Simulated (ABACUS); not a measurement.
## Run report: BiBrO, single-point calculation at one volume of an equation of state (part 1 of 3)

The run: single-point calculation at one volume of an equation of state of BiBrO (P4/nmm, 6 atoms in the cell). Method and program: Kohn-Sham DFT of a periodic cell, LDA, PseudoDojo NC SR 0.4.1 LDA stringent, no spin polarisation (ABACUS 3.10.1).

The structure derives from an entry of the Crystallography Open Database. It belongs to a series of runs on one base structure; here: volume scaled by 1.06.

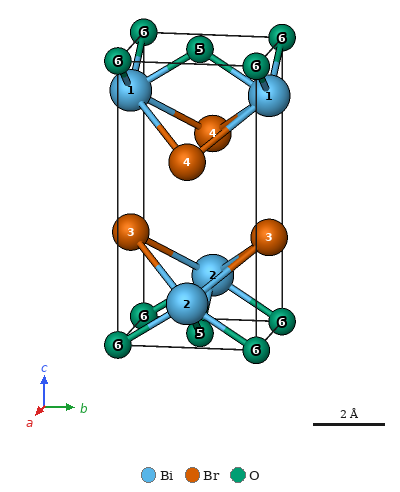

Figure 1. The structure as given in the input (ball-and-stick view of the cell of the calculation, seen slightly off an axis; atoms are numbered from 1 in the order of the input). An atom can appear more than once, as a periodic image.

## The input
```
INPUT_PARAMETERS
suffix              BiBrO
calculation         scf
basis_type          pw
pseudo_dir          ./
latname             st
symmetry            1
dft_functional      pz
ecutwfc             92
pseudo_rcut         7
nspin               1
nbands              56
ks_solver           dav
smearing_method     fd
smearing_sigma      0.00367493
scf_thr             1e-08
scf_nmax            100
mixing_type         broyden
mixing_beta         0.7
cal_force           1
cal_stress          1
kpar                4
```

## File STRU
```
ATOMIC_SPECIES
Bi 208.9804 Bi.upf
Br 79.9040 Br.upf
O 15.9990 O.upf

LATTICE_CONSTANT
7.5453056752

LATTICE_PARAMETERS
2.0625638407

ATOMIC_POSITIONS
Direct

Bi
0.0
2
0.5000000000 0.0000000000 0.8460000000 1 1 1
0.0000000000 0.5000000000 0.1540000000 1 1 1

Br
0.0
2
0.5000000000 0.0000000000 0.3470000000 1 1 1
0.0000000000 0.5000000000 0.6530000000 1 1 1

O
0.0
2
0.5000000000 0.5000000000 0.0000000000 1 1 1
0.0000000000 0.0000000000 0.0000000000 1 1 1
```

## File KPT
```
K_POINTS
0
Gamma
6 6 3 0 0 0
```

Launched with:
```bash
OMP_NUM_THREADS=1 mpirun -np 4 abacus > log
```

## Log
```
ABACUS v3.10.1

               Atomic-orbital Based Ab-initio Computation at UStc

 ------------------------------------------------------------------------------------

 READING GENERAL INFORMATION
                           global_out_dir = OUT.BiBrO/
                           global_in_card = INPUT
                               pseudo_dir = ./
                              orbital_dir =
                                    DSIZE = 4
                                    GSIZE = 1

 READING UNITCELL INFORMATION
                                    ntype = 3
                  lattice constant (Bohr) = 7.54531
              lattice constant (Angstrom) = 3.9928

 READING ATOM TYPE 1
                               atom label = Bi
                      L=0, number of zeta = 1
                      L=1, number of zeta = 1
                      L=2, number of zeta = 1
             number of atom for this type = 2

 READING ATOM TYPE 2
                               atom label = Br
                      L=0, number of zeta = 1
                      L=1, number of zeta = 1
                      L=2, number of zeta = 1
             number of atom for this type = 2

 READING ATOM TYPE 3
                               atom label = O
                      L=0, number of zeta = 1
                      L=1, number of zeta = 1
                      L=2, number of zeta = 1
             number of atom for this type = 2

                        TOTAL ATOM NUMBER = 6
DIRECT COORDINATES
    atom                   x                   y                   z     mag                  vx                  vy                  vz
taud_Bi1            0.5000000000        0.0000000000        0.8460000000  0.0000        0.0000000000        0.0000000000        0.0000000000
taud_Bi2            0.0000000000        0.5000000000        0.1540000000  0.0000        0.0000000000        0.0000000000        0.0000000000
taud_Br1            0.5000000000        0.0000000000        0.3470000000  0.0000        0.0000000000        0.0000000000        0.0000000000
taud_Br2            0.0000000000        0.5000000000        0.6530000000  0.0000        0.0000000000        0.0000000000        0.0000000000
taud_O1            0.5000000000        0.5000000000        0.0000000000  0.0000        0.0000000000        0.0000000000        0.0000000000
taud_O2            0.0000000000        0.0000000000        0.0000000000  0.0000        0.0000000000        0.0000000000        0.0000000000

                          Volume (Bohr^3) = 886.009
                             Volume (A^3) = 131.293

 Lattice vectors: (Cartesian coordinate: in unit of a_0)
                   +1                  +0                  +0
                   +0                  +1                  +0
                   +0                  +0            +2.06256
 Reciprocal vectors: (Cartesian coordinate: in unit of 2 pi/a_0)
                   +1                  -0                  +0
                   -0                  +1                  -0
                   +0                  -0           +0.484833
 The esolver type has been set to : ksdft_pw

                PAO radial cut off (Bohr) = 7

 Read in pseudopotential file is Bi.upf
                     pseudopotential type = NC
          exchange-correlation functional = SLAPWNOGXNOGC
                 nonlocal core correction = 1
                        valence electrons = 23
                                     lmax = 2
                           number of zeta = 5
                     number of projectors = 6
                           L of projector = 0
                           L of projector = 0
                           L of projector = 1
                           L of projector = 1
                           L of projector = 2
                           L of projector = 2
 XC functional updated to : pz
          exchange-correlation functional = PZ
                PAO radial cut off (Bohr) = 7

 Read in pseudopotential file is Br.upf
                     pseudopotential type = NC
          exchange-correlation functional = SLA PW NOGXNOGC
                 nonlocal core correction = 1
                        valence electrons = 17
                                     lmax = 2
                           number of zeta = 3
                     number of projectors = 6
                           L of projector = 0
                           L of projector = 0
                           L of projector = 1
                           L of projector = 1
                           L of projector = 2
                           L of projector = 2
 XC functional updated to : pz
          exchange-correlation functional = PZ
                PAO radial cut off (Bohr) = 7

 Read in pseudopotential file is O.upf
                     pseudopotential type = NC
          exchange-correlation functional = SLA PW NOGXNOGC
                 nonlocal core correction = 1
                        valence electrons = 6
                                     lmax = 2
                           number of zeta = 2
                     number of projectors = 5
                           L of projector = 0
                           L of projector = 0
                           L of projector = 1
                           L of projector = 1
                           L of projector = 2
 XC functional updated to : pz
          exchange-correlation functional = PZ
     initial pseudo atomic orbital number = 52

 SETUP THE ELECTRONS NUMBER
            electron number of element Bi = 23
      total electron number of element Bi = 46
            electron number of element Br = 17
      total electron number of element Br = 34
             electron number of element O = 6
       total electron number of element O = 12
            AUTOSET number of electrons:  = 92
                           occupied bands = 46
                                   NBANDS = 56
                                   NLOCAL = 54

%%%%%%%%%%%%%%%%%%%%%%%%%%%%%%%%%%%%%%%%%%%%%%%%%%%%%%%%%%%%%%%%%%%%%%%%%%%%%%%%%%%%%%%%%%%%%%%%%%%%%%%%%%
 Warning: the number of valence electrons in pseudopotential > 5 for Bi: [Xe] 4f14 5d10 6s2 6p3
 Warning: the number of valence electrons in pseudopotential > 7 for Br: [Ar] 3d10 4s2 4p5
 Pseudopotentials with additional electrons can yield (more) accurate outcomes, but may be less efficient.
 If you're confident that your chosen pseudopotential is appropriate, you can safely ignore this warning.
%%%%%%%%%%%%%%%%%%%%%%%%%%%%%%%%%%%%%%%%%%%%%%%%%%%%%%%%%%%%%%%%%%%%%%%%%%%%%%%%%%%%%%%%%%%%%%%%%%%%%%%%%%

 SETUP THE PLANE WAVE BASIS
 energy cutoff for charge/potential (unit:Ry) = 368
            fft grid for charge/potential = [ 48, 48, 96 ]
                        fft grid division = [ 1, 1, 1 ]
        big fft grid for charge/potential = [ 48, 48, 96 ]
                                     nbxx = 221184
                                     nrxx = 221184

 SETUP PLANE WAVES FOR CHARGE/POTENTIAL
                    number of plane waves = 105579
                         number of sticks = 1669

 PARALLEL PW FOR CHARGE/POTENTIAL
     PROC   COLUMNS(POT)             PW
        1           1669         105579
 --------------- sum -------------------
        1           1669         105579
                            number of |g| = 6226
                                  max |g| = 530.688
                                  min |g| = 0

----------- Double Check Mixing Parameters Begin ------------
mixing_type: broyden
mixing_beta: 0.7
mixing_gg0: 1
mixing_gg0_min: 0.1
mixing_ndim: 8
----------- Double Check Mixing Parameters End ------------

 LATTICE VECTORS: (CARTESIAN COORDINATE: IN UNIT OF A0)
                   +1                  +0                  +0
                   +0                  +1                  +0
                   +0                  +0            +2.06256
                       right hand lattice = 1
                                   NORM_A = 1
                                   NORM_B = 1
                                   NORM_C = 2.06256
                           ALPHA (DEGREE) = 90
                           BETA  (DEGREE) = 90
                           GAMMA (DEGREE) = 90

 The lattice vectors have been changed (STRU_SIMPLE.cif)

(for optimal symmetric configuration:)
                             BRAVAIS TYPE = 5
                     BRAVAIS LATTICE NAME = 05. Tetrogonal P (simple)
                                    ibrav = 5
                                    IBRAV = 5
                                  BRAVAIS = SIMPLE TETROGONAL CELL
                       LATTICE CONSTANT A = 1
                                C/A RATIO = 2.06256
Original cell was already a primitive cell.
                        ROTATION MATRICES = 16
              PURE POINT GROUP OPERATIONS = 8
                   SPACE GROUP OPERATIONS = 16
                                       C2 = 3
                                       C3 = 0
                                       C4 = 0
                                       C6 = 0
                                       S1 = 2
                                       S3 = 0
                                       S4 = 2
                                       S6 = 0
                              POINT GROUP = D_2d
               POINT GROUP IN SPACE GROUP = D_4h

 SETUP K-POINTS
                                    nspin = 1
                   Input type of k points = Monkhorst-Pack(Gamma)
                                   nkstot = 108
                       right hand lattice = 1
(for reciprocal lattice: )
                             BRAVAIS TYPE = 5
                     BRAVAIS LATTICE NAME = 05. Tetrogonal P (simple)
                                    ibrav = 5
                       right hand lattice = 1
(for k-lattice: )
                             BRAVAIS TYPE = 5
                     BRAVAIS LATTICE NAME = 05. Tetrogonal P (simple)
                                    ibrav = 5
                       right hand lattice = 1
                        ROTATION MATRICES = 16
                               nkstot_ibz = 20
K-POINTS REDUCTION ACCORDING TO SYMMETRY
     IBZ    DIRECT_X    DIRECT_Y    DIRECT_Z  WEIGHT  ibz2bz
       1  0.00000000  0.00000000  0.00000000  0.0093       0
       2  0.16666667  0.00000000  0.00000000  0.0370       1
       3  0.33333333  0.00000000  0.00000000  0.0370       2
       4  0.50000000  0.00000000  0.00000000  0.0185       3
       5  0.16666667  0.16666667  0.00000000  0.0370       7
       6  0.33333333  0.16666667  0.00000000  0.0741       8
       7  0.50000000  0.16666667  0.00000000  0.0370       9
       8  0.33333333  0.33333333  0.00000000  0.0370      14
       9  0.50000000  0.33333333  0.00000000  0.0370      15
      10  0.50000000  0.50000000  0.00000000  0.0093      21
      11  0.00000000  0.00000000  0.33333333  0.0185      36
      12  0.16666667  0.00000000  0.33333333  0.0741      37
      13  0.33333333  0.00000000  0.33333333  0.0741      38
      14  0.50000000  0.00000000  0.33333333  0.0370      39
      15  0.16666667  0.16666667  0.33333333  0.0741      43
      16  0.33333333  0.16666667  0.33333333  0.1481      44
      17  0.50000000  0.16666667  0.33333333  0.0741      45
      18  0.33333333  0.33333333  0.33333333  0.0741      50
      19  0.50000000  0.33333333  0.33333333  0.0741      51
      20  0.50000000  0.50000000  0.33333333  0.0185      57

                               nkstot now = 20
[... K-POINTS DIRECT COORDINATES: 20 rows ...]

           k-point number in this process = 5
       minimum distributed K point number = 5
[... stars of the k points ...]

[... K-POINTS CARTESIAN COORDINATES: 5 rows ...]

[... K-POINTS DIRECT COORDINATES: 5 rows ...]

 SETUP PLANE WAVES FOR WAVE FUNCTIONS
     energy cutoff for wavefunc (unit:Ry) = 92
              fft grid for wave functions = [ 48, 48, 96 ]
                    number of plane waves = 14921
                         number of sticks = 441

 PARALLEL PW FOR WAVE FUNCTIONS
     PROC   COLUMNS(POT)             PW
        1            441          14921
 --------------- sum -------------------
        1            441          14921

 SETUP NONLOCAL PSEUDOPOTENTIALS IN PLANE WAVE BASIS
 Bi non-local projectors:
 projector 1 L=0
 projector 2 L=0
 projector 3 L=1
 projector 4 L=1
 projector 5 L=2
 projector 6 L=2
 Br non-local projectors:
 projector 1 L=0
 projector 2 L=0
 projector 3 L=1
 projector 4 L=1
 projector 5 L=2
 projector 6 L=2
 O non-local projectors:
 projector 1 L=0
 projector 2 L=0
 projector 3 L=1
 projector 4 L=1
 projector 5 L=2
      TOTAL NUMBER OF NONLOCAL PROJECTORS = 98

 Init Non-Local PseudoPotential table :
 Init Non-Local-Pseudopotential done.

                                     npwx = 13235

 Make real space PAO into reciprocal space.
       max mesh points in Pseudopotential = 701
     dq(describe PAO in reciprocal space) = 0.01
                                    max q = 1155

 number of pseudo atomic orbitals for Bi is 5
WARNING: norm of atomic wavefunction # 4 of atomic type Bi is 0.999966, renormalized
WARNING: norm of atomic wavefunction # 5 of atomic type Bi is 0.996242, renormalized

 number of pseudo atomic orbitals for Br is 3
WARNING: norm of atomic wavefunction # 2 of atomic type Br is 0.999998, renormalized
WARNING: norm of atomic wavefunction # 3 of atomic type Br is 0.999802, renormalized

 number of pseudo atomic orbitals for O is 2
WARNING: norm of atomic wavefunction # 2 of atomic type O is 0.99998, renormalized

 -------------------------------------------
 SELF-CONSISTENT
 -------------------------------------------
                                 init_chg = atomic

 PW ALGORITHM --------------- ION=   1  ELEC=   1--------------------------------

 Density error is 1.27530240199
                          Error Threshold = 0.01
----------------------------------------------------------
     Energy           Rydberg                 eV
----------------------------------------------------------
 E_KohnSham     -1554.0928755431     -21144.5183285908
 E_Harris       -1553.7345356930     -21139.6428648094
 E_Fermi        0.6861965671         9.3361832610
----------------------------------------------------------

 PW ALGORITHM --------------- ION=   1  ELEC=   2--------------------------------

 Density error is 3.60160060104
                          Error Threshold = 0.00138619826303
----------------------------------------------------------
     Energy           Rydberg                 eV
----------------------------------------------------------
 E_KohnSham     -1554.0393978629     -21143.7907274243
 E_Harris       -1564.2380235912     -21282.5501490990
 E_Fermi        0.8253111761         11.2289346183
----------------------------------------------------------

 PW ALGORITHM --------------- ION=   1  ELEC=   3--------------------------------

 Density error is 0.133585517727
                          Error Threshold = 0.00138619826303
----------------------------------------------------------
     Energy           Rydberg                 eV
----------------------------------------------------------
 E_KohnSham     -1554.6767617828     -21152.4625084347
 E_Harris       -1553.9154554990     -21142.1044050518
 E_Fermi        0.6990656965         9.5112767490
----------------------------------------------------------

 PW ALGORITHM --------------- ION=   1  ELEC=   4--------------------------------

 Density error is 0.00836208402602
                          Error Threshold = 0.000145201649703
----------------------------------------------------------
     Energy           Rydberg                 eV
----------------------------------------------------------
 E_KohnSham     -1554.6852427740     -21152.5778982391
 E_Harris       -1554.6540337408     -21152.1532775597
 E_Fermi        0.6956437100         9.4647182339
----------------------------------------------------------

 PW ALGORITHM --------------- ION=   1  ELEC=   5--------------------------------

 Density error is 0.00493137959785
                          Error Threshold = 9.08922176742e-06
----------------------------------------------------------
     Energy           Rydberg                 eV
----------------------------------------------------------
 E_KohnSham     -1554.6870310163     -21152.6022285240
 E_Harris       -1554.8603217328     -21154.9599696791
 E_Fermi        0.6965402719         9.4769165842
----------------------------------------------------------

 PW ALGORITHM --------------- ION=   1  ELEC=   6--------------------------------

 Density error is 1.47026941056e-05
                          Error Threshold = 5.36019521505e-06
----------------------------------------------------------
     Energy           Rydberg                 eV
----------------------------------------------------------
 E_KohnSham     -1554.6876409896     -21152.6105276375
 E_Harris       -1554.6898992919     -21152.6412534158
 E_Fermi        0.6964709502         9.4759734138
```
